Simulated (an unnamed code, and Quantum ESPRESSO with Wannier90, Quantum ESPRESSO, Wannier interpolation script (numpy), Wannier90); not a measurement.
**ZrN in the unnamed code and in Quantum ESPRESSO with Wannier90**

Aim: run one cell of ZrN through two programs and see how far the Hall conductivities agree.

Program: unnamed code, and Quantum ESPRESSO with Wannier90. Level of theory: PBE, plane waves, spinors with spin–orbit coupling; Wannier interpolation. Results are calculated unless marked as measured.

The database entry behind the starting cell differs from later determinations by our own check (an axis about 0.5 % long against later determinations), so it need not match the best structure at ambient conditions.

## Step 1: Starting point

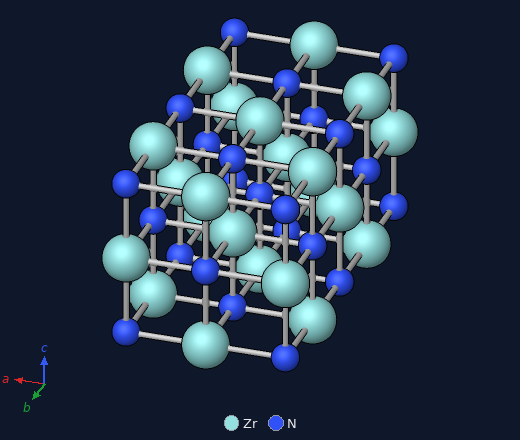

Start, viewed from a free direction; zirconium light teal, nitrogen blue. 1×2×1 cells are drawn. This picture shows the conventional cell, with its axes. Some periodic images of atoms are drawn too.

The cell is taken from the Crystallography Open Database. 

## Step 2: SCF on spinors, the unnamed code

A spin Hall current needs spin–orbit coupling here, so the states are spinors from the start. The run fixes the density and the energy scale for the windows of the Wannier step. A path through the zone is solved too, as a test for the model.

The input, input.yaml:

```yaml
crystal:
  lattice:
    - [0.0, 2.3, 2.3]
    - [2.3, 0.0, 2.3]
    - [2.3, 2.3, 0.0]
  atoms:
    - { symbol: Zr, position: [0.5, 0.5, 0.5] }
    - { symbol: "N", position: [0.0, 0.0, 0.0] }
kpoints:
  mp_grid: { grid: [8, 8, 8] }
  band_path:
    path:
      - [0.0, 0.0, 0.0]
      - [0.5, 0.0, 0.5]
      - [0.625, 0.25, 0.625]
      - [0.375, 0.375, 0.75]
      - [0.0, 0.0, 0.0]
      - [0.5, 0.5, 0.5]
    npoints: 15
scf:
  occupations: { method: fermi_dirac, width: 0.05 }
  n_extra_bands: 13
  max_iter: 120
hamiltonian:
  xc: pbe
magnetization:
  noncollinear: true
  spin_orbit: true
output:
  write_bands: true
  eigenvalues: true
checkpoint:
  write: ck
```

Launch:

```bash
dft run input.yaml --threads 2 --pin off --max-ram 6144MiB --backend cpu --events-out ev --progress --plain --runs-dir out
```

Numbers of over 12 decimals in the logs are rounded to 6 here.

Output:

```text
scf.n_extra_bands = 13 over 17 filled bands (N_el = 17.0): the run solves 30 bands
Engine: dft, aarch64-unknown-linux-gnu
Pseudopotentials: kind: paw_fr
Pseudopotential: Zr, paw_fr, valence charge 12, recommended cutoff 420 eV (normal), Zr.paw#standard-fr
Pseudopotential: N, paw_fr, valence charge 5, recommended cutoff 420 eV (normal), N.paw#standard-fr
Functional definition: PBE
[...]
k-point 0: bands = [... 13 lower, 14.8832, 14.8832, 14.8832, 17.0758, 17.0758, 17.0758, 17.0758, 17.1510, ... 9 higher]
  k-point 1: bands = [... 13 lower, 14.0906, 14.1103, 14.1103, 17.4426, 17.4426, 17.5166, 17.5166, 17.5613, ... 9 higher]
  k-point 2: bands = [... 13 lower, 12.9432, 12.9453, 12.9453, 18.1167, 18.1167, 18.5516, 18.5516, 18.5775, ... 9 higher]
  k-point 28: bands = [... 13 lower, 12.6924, 12.8447, 12.8447, 18.4889, 18.4889, 18.5268, 18.5268, 21.9153, ... 9 higher]
[key lines of the parts left out:]
SCF converged after 7 iterations
Magnetization: |M| = 0.0000 μB,  M = (+0.0000, +0.0000, +0.0000) μB
Free energy (F): -4572.150010 eV
Fermi energy:    17.498146 eV
```

Wall time 4 s (2 threads of Arm Neoverse V2, shared host); peak memory 0.38 GiB; 7.8 s of CPU time.

This step gave:

```yaml
fermi_energy: 17.50 eV
```

The run, held to time reversal, converged; its Fermi energy lies at 17.50 eV on this program's zero.

## Step 3: The Wannier set

Hall sums need up to millions of k-points, far too many to solve directly. Wannier functions carry the Hamiltonian from a coarse mesh to any point. States in the frozen window are kept exactly on the mesh, and the wide outer window gives the s and p orbitals states to project on.

Trial orbitals: Zr 5s, Zr 4d, N 2s and N 2p (20 spinor functions). The windows are counted from the Fermi energy of the run before: outer to 16.3 eV above it, frozen to 2.4 eV.

input.yaml, the sections that differ from step 2:

```yaml
kpoints:
  mp_grid: { grid: [8, 8, 8] }
checkpoint:
  read: ck
output:
  wannier:
    kmesh: [5, 5, 5]
    projections:
      - { species: Zr, l: s, shell: 5 }
      - { species: Zr, l: d, shell: 4 }
      - { species: "N", l: s, shell: 2 }
      - { species: "N", l: p, shell: 2 }
    seedname: w
    disentanglement: { window: [1.12, 33.82], frozen_window: [1.12, 19.93] }
# crystal, scf, hamiltonian, magnetization: as in step 2
```

Output:

```text
[...]
Crystal: 2 atoms, lattice volume = 24.334 Å³
Basis set: ecut = 420 eV, 531 PW (Γ)
Bands: 30, of which v1, the nominal top of the filled ones, is band 17 counted from 1 (16 counted from 0)
Symmetry: 48 space group operations + 48 with time reversal
[...]
k-points: 29 of 512
Projection manifold: j_resolved (fully-relativistic pseudo-atomic orbitals)
[...]
k-point 0: bands = [... 13 lower, 14.8833, 14.8833, 14.8833, 17.0758, 17.0758, 17.0758, 17.0758, 17.1510, ... 9 higher]
  k-point 1: bands = [... 13 lower, 14.0906, 14.1103, 14.1103, 17.4426, 17.4426, 17.5166, 17.5166, 17.5613, ... 9 higher]
  k-point 2: bands = [... 13 lower, 12.9432, 12.9453, 12.9453, 18.1167, 18.1167, 18.5516, 18.5516, 18.5775, ... 9 higher]
  k-point 28: bands = [... 13 lower, 12.6924, 12.8448, 12.8448, 18.4889, 18.4889, 18.5268, 18.5268, 21.9153, ... 9 higher]
[key lines of the parts left out:]
SCF converged after 2 iterations
Magnetization: |M| = 0.0000 μB,  M = (+0.0000, +0.0000, +0.0000) μB
Free energy (F): -4572.150010 eV
Fermi energy:    17.498150 eV
```

Wall time 4.4 s (2 threads); peak memory 0.43 GiB.

The run wrote the overlaps, projections and energies for the next step.

## Step 4: Berry-phase sums

Now the model is summed over the zone. Several meshes show the convergence; the finer ones use the symmetry of the state to skip equivalent points.

A script picks the subspace from the projections, lowers the spread by a short descent, and takes spin and orbital operators from the orthonormalised projections. Pairs of states closer than 0.02 eV are damped in the spin and orbital sums (the key broadening serves the optics alone). Meshes are rounded to multiples of the Wannier mesh, and the results are averaged over the point group, which imposes its zeros and equalities. The tops of the windows are set anew from the energies on the Wannier mesh. 

The input, berry.in:

```
seed = w
model = projections
fermi_energy = 17.49815
temperature = 300
threads = 2
electrons = 9
meshes = 35 35 35  80 80 80  120 120 120
reduce_mesh = true
outer_window = 1.12 30.77
frozen_window = 1.12 20.18
subspace_iterations = 15
spread_steps = 150
start = atomic
broadening = 0.2
bands_file = bands.tsv
path = 0 0 0  0.5 0 0.5  0.625 0.25 0.625  0.375 0.375 0.75  0 0 0  0.5 0.5 0.5
check_window = 1.5
```

Launch:

```bash
python berry.py berry.in
```

Output:

```text
Wannier interpolation of Berry-phase quantities

 bands 34, functions 20, k-points 125 (5 5 5), neighbours 8
 states in the outer window: 22 to 24; frozen: 10 to 18
 subspace: Omega_I = 23.3981 A^2 after 15 iterations; least singular value of the projections 2.29e-01; spread descent 25 steps; share on the trial orbitals 0.9959
 total spread 27.0670 A^2
   n      centre (A)                     spread (A^2)
   1    2.3000    2.3000    2.3000     2.9883
   2    2.3000    2.3000    2.3000     2.9883
   3    2.3000    2.3000    2.3000     1.1359
   4    2.3000    2.3000    2.3000     1.1359
   5    2.3000    2.3000    2.3000     1.6586
   6    2.3000    2.3000    2.3000     1.6586
[...]
sums are averaged over 96 operations of the point group (48 with time reversal)
 Fermi level of the model for 9 electrons at 300 K: 17.4980 eV (-0 meV from the typed one)

 bands on the path within 1.5 eV of the Fermi level: miss against the run's own, r.m.s. 33.4 meV, largest 107 meV (372 levels)
 model ready after 6 s

 anomalous Hall conductivity at the Fermi level (S/cm)
   mesh            T = 0: yz          zx          xy    |  T: yz          zx          xy       seconds   points summed
   35   35   35          0.0         0.0         0.0  |         0.0         0.0         0.0      13.7     42875
   80   80   80          0.0         0.0         0.0  |         0.0         0.0         0.0       6.0     18125
  120  120  120          0.0         0.0         0.0  |         0.0         0.0         0.0      16.8     51625
 mesh 35 35 35: spin Hall z:xy x:yz y:zx     -70.3     -70.3     -70.3; orbital     601.2     601.2     601.2; Nernst   0.000   0.000   0.000
 mesh 80 80 80: spin Hall z:xy x:yz y:zx    -100.5    -100.5    -100.5; orbital     640.0     640.0     640.0; Nernst   0.000   0.000   0.000
 mesh 120 120 120: spin Hall z:xy x:yz y:zx     -84.7     -84.7     -84.7; orbital     616.2     616.2     616.2; Nernst   0.000   0.000   0.000
 largest part removed by the averaging on the shifted mesh 35 35 35 (noise of model and mesh): ahc 0, shc 18, ohc 183

 at the Fermi level, T = 300 K: states below 9.000, density of states 0.667 /eV a cell
[...]
plasma energies xx yy zz (eV):    8.716    8.716    8.716
[...]
spin Hall conductivity ((hbar/e) S/cm); rows current, columns field
   x         0.0        0.0        0.0
             0.0        0.0      -84.7
             0.0       84.7        0.0
   y         0.0        0.0       84.7
             0.0        0.0        0.0
           -84.7        0.0        0.0
   z         0.0      -84.7        0.0
            84.7        0.0        0.0
             0.0        0.0        0.0
 orbital (atom-centred) Hall conductivity ((hbar/e) S/cm); rows current, columns field
   x         0.0        0.0        0.0
             0.0        0.0      616.2
             0.0     -616.2        0.0
   y         0.0        0.0     -616.2
             0.0        0.0        0.0
           616.2        0.0        0.0
   z         0.0      616.2        0.0
          -616.2        0.0        0.0
             0.0        0.0        0.0
[...]
done after 42 s
```

The job ended after 42 s (2 threads; peak memory 0.24 GiB).

The model follows the run's bands within 1.5 eV of the Fermi energy to 33 meV r.m.s. and 107 meV at worst, inside the 50 and 400 meV that were set as limits.

On the meshes from coarse to fine the spin Hall component z:xy at 300 K reads -70, -100 and -85 (hbar/e) S/cm. The last step changes it by about 19 %, so the sum is not converged.

T = 300 K, mesh [120, 120, 120]. Table of spin Hall conductivity, z:xy = x:yz = y:zx by shift of the Fermi energy, zero at the neutral filling:

| shift of the Fermi energy (eV) | spin Hall conductivity, z:xy = x:yz = y:zx ((hbar/e) S/cm) |
| --- | --- |
| -1.4 | -12.5 |
| -1.2 | -12 |
| -1.0 | -11.8 |
| -0.8 | -12 |
| -0.6 | -12.5 |
| -0.4 | -1 |
| -0.2 | -12.3 |
| 0.0 | -84.7 |
| 0.2 | -106 |
| 0.4 | -101 |
| 0.6 | -93.9 |
| 0.8 | -77 |
| 1.0 | -55.3 |
| 1.2 | -82.3 |
| 1.4 | -87.4 |

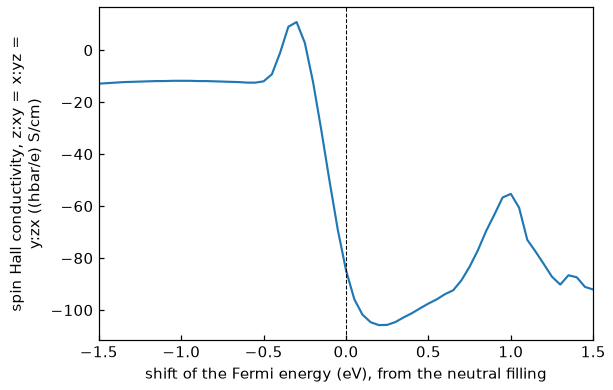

Spin Hall conductivity, z:xy = x:yz = y:zx, plotted against shift of the Fermi energy.

## Step 5: SCF on spinors, Quantum ESPRESSO

The second program starts from the same cell.

The input, scf.in:

```
&control
  calculation = 'scf', prefix = 'w', outdir = './tmp', pseudo_dir = './pseudo'
/
&system
  ibrav = 0, nat = 2, ntyp = 2
  ecutwfc = 71
  occupations = 'smearing', smearing = 'fd', degauss = 0.003675
  nbnd = 31
  noncolin = .true., lspinorb = .true.
/
&electrons
  conv_thr = 1e-09, mixing_beta = 0.4, mixing_mode = 'plain', electron_maxstep = 100
/
CELL_PARAMETERS angstrom
 0.00000000 2.30000000 2.30000000
 2.30000000 0.00000000 2.30000000
 2.30000000 2.30000000 0.00000000
ATOMIC_SPECIES
 Zr 1.0 Zr.upf
 N 1.0 N.upf
ATOMIC_POSITIONS crystal
 Zr 0.50000000 0.50000000 0.50000000
 N 0.00000000 0.00000000 0.00000000
K_POINTS automatic
 8 8 8 0 0 0
```

Launch:

```bash
OMP_NUM_THREADS=1 mpirun -n 2 pw.x -nk 2 -in scf.in > scf.out
```

Output:

```text
Program PWSCF v.7.5 starts
     [... lines left out ...]
     number of atoms/cell      =            2
     [... lines left out ...]
     number of electrons       =        17.00
     number of Kohn-Sham states=           31
     kinetic-energy cutoff     =      71.0000  Ry
     charge density cutoff     =     284.0000  Ry
     scf convergence threshold =      1.0E-09
     [... lines left out ...]
     48 Sym. Ops., with inversion, found
     [... lines left out ...]
     number of k points=    29  Fermi-Dirac smearing, width (Ry)=  0.0037
     [... lines left out ...]
     iteration # 11     ecut=    71.00 Ry     beta= 0.40
     [... lines left out ...]
     the Fermi energy is    17.6203 ev
!    total energy              =    -122.24338778 Ry
     estimated scf accuracy    <          1.5E-10 Ry
     smearing contrib. (-TS)   =      -0.00070150 Ry
     [... lines left out ...]
     convergence has been achieved in  11 iterations
     [... lines left out ...]
   JOB DONE.
```

This step gave:

```
Fermi energy : 17.62 eV
```

The run, held to time reversal, converged; its Fermi energy lies at 17.62 eV on this program's zero.

## Step 6: States on the Wannier mesh

This interface needs every point of a uniform mesh, without symmetry, and many empty states for the outer window.

The input, nscf.in:

```
&control
  calculation = 'nscf', prefix = 'w', outdir = './tmp', pseudo_dir = './pseudo', verbosity = 'low'
/
&system
  ibrav = 0, nat = 2, ntyp = 2
  ecutwfc = 71
  occupations = 'smearing', smearing = 'fd', degauss = 0.003675
  nbnd = 40
  noncolin = .true., lspinorb = .true.
  nosym = .true., noinv = .true.
/
&electrons
  conv_thr = 1e-09, mixing_beta = 0.4, mixing_mode = 'plain', electron_maxstep = 100, diago_full_acc = .true.
/
CELL_PARAMETERS angstrom
 0.00000000 2.30000000 2.30000000
 2.30000000 0.00000000 2.30000000
 2.30000000 2.30000000 0.00000000
ATOMIC_SPECIES
 Zr 1.0 Zr.upf
 N 1.0 N.upf
ATOMIC_POSITIONS crystal
 Zr 0.50000000 0.50000000 0.50000000
 N 0.00000000 0.00000000 0.00000000
K_POINTS crystal
125
 0.0000000000 0.0000000000 0.0000000000 0.00800000
 0.0000000000 0.0000000000 0.2000000000 0.00800000
 0.0000000000 0.0000000000 0.4000000000 0.00800000
 ... (the rest of the uniform mesh)
```

Launch:

```bash
OMP_NUM_THREADS=1 mpirun -n 2 pw.x -nk 2 -in nscf.in > nscf.out
```

Output:

```text
     [... lines left out ...]
Program PWSCF v.7.5 starts
     [... lines left out ...]
     number of atoms/cell      =            2
     [... lines left out ...]
     number of electrons       =        17.00
     number of Kohn-Sham states=           40
     kinetic-energy cutoff     =      71.0000  Ry
     charge density cutoff     =     284.0000  Ry
     [... lines left out ...]
     No symmetry found
     [... lines left out ...]
     number of k points=   125  Fermi-Dirac smearing, width (Ry)=  0.0037
     [... lines left out ...]
     the Fermi energy is    17.7148 ev
     (compare with:    17.6203 eV, computed in scf)
     [... lines left out ...]
```

## Step 7: Overlaps, projections and spin matrices

Overlaps between neighbouring points give spreads and the position operator; the spin matrices serve the spin current.

The input, pw2wan.in:

```
&inputpp
  outdir = './tmp', prefix = 'w', seedname = 'w'
  write_mmn = .true., write_amn = .true., write_spn = .true., spn_formatted = .true.
/
```

Launch:

```bash
OMP_NUM_THREADS=1 mpirun -n 2 pw2wannier90.x -in pw2wan.in > pw2wannier90.out
```

Output:

```text
     [... lines left out ...]
Program PW2WANNIER v.7.5 starts
     [... lines left out ...]
```

## Step 8: Wannier90

The subspace is chosen for smoothness across the zone with the frozen states kept; with no localisation steps the functions are the projections of the trial orbitals on that subspace.

The input, w.win:

```
num_wann = 20
num_bands = 32
exclude_bands = 1-8
dis_win_max = 40.02
dis_froz_max = 20.3
dis_num_iter = 40
dis_conv_tol = 1e-7
dis_mix_ratio = 0.8
num_iter = 0
conv_tol = 1e-6
conv_window = 4
num_print_cycles = 50
guiding_centres = true
spinors = true
spn_formatted = true
write_u_matrices = true
begin projections
f=0.500000,0.500000,0.500000:s;d
f=0.000000,0.000000,0.000000:s;p
end projections
begin unit_cell_cart
ang
 0.00000000 2.30000000 2.30000000
 2.30000000 0.00000000 2.30000000
 2.30000000 2.30000000 0.00000000
end unit_cell_cart
begin atoms_frac
Zr 0.50000000 0.50000000 0.50000000
N 0.00000000 0.00000000 0.00000000
end atoms_frac
mp_grid = 5 5 5
begin kpoints
 0.0000000000 0.0000000000 0.0000000000
 0.0000000000 0.0000000000 0.2000000000
 0.0000000000 0.0000000000 0.4000000000
 ... (the rest of the uniform mesh)
end kpoints
```

Launch:

```bash
OMP_NUM_THREADS=1 mpirun -n 2 wannier90.x w > wannier90.out
```

Output:

```text
[excerpt: banners, tables of k-points and intermediate centres left out]
                                    SYSTEM
                                    ------
                              Lattice Vectors (Ang)
                    a_1     0.000000   2.300000   2.300000
                    a_2     2.300000   0.000000   2.300000
                    a_3     2.300000   2.300000   0.000000
                   Unit Cell Volume:      24.33400  (Ang^3)
                        Reciprocal-Space Vectors (Ang^-1)
                    b_1    -1.365910   1.365910   1.365910
[...]
 All done: wannier90 exiting
```

Numbers from this step:

| Item | Value |
| --- | --- |
| gauge-invariant spread | 22.48 Å² |
| diagonal spread | 8.78e-5 Å² |
| off-diagonal spread | 3.807 Å² |
| total spread | 26.29 Å² |

Interpolated by postw90 (geninterp) along a path through the zone, the model misses the run's bands near the Fermi energy by 34 meV r.m.s. (108 meV at most).

(Continued in part 2 of 2.)

[Logs and program files are shortened in this print: banners, set-up blocks, solver, clock and traceback lines can be left out without a mark of their own.]

[Logs are printed without paths, hosts, clocks, repeated set-up lines and the standing remarks that a program may print on its own settings, such as how far it seeks lower states.]

[Hosts, paths, dates, database ids (printed as entryN), source tags and the programs' standing remarks are cut or masked in the printed files.]

[Where a cell is said to come from a database of computed structures, the database is the Materials Project.]

[Lattice constants of own cells that a recipe calls measured were typed without a cited source.]
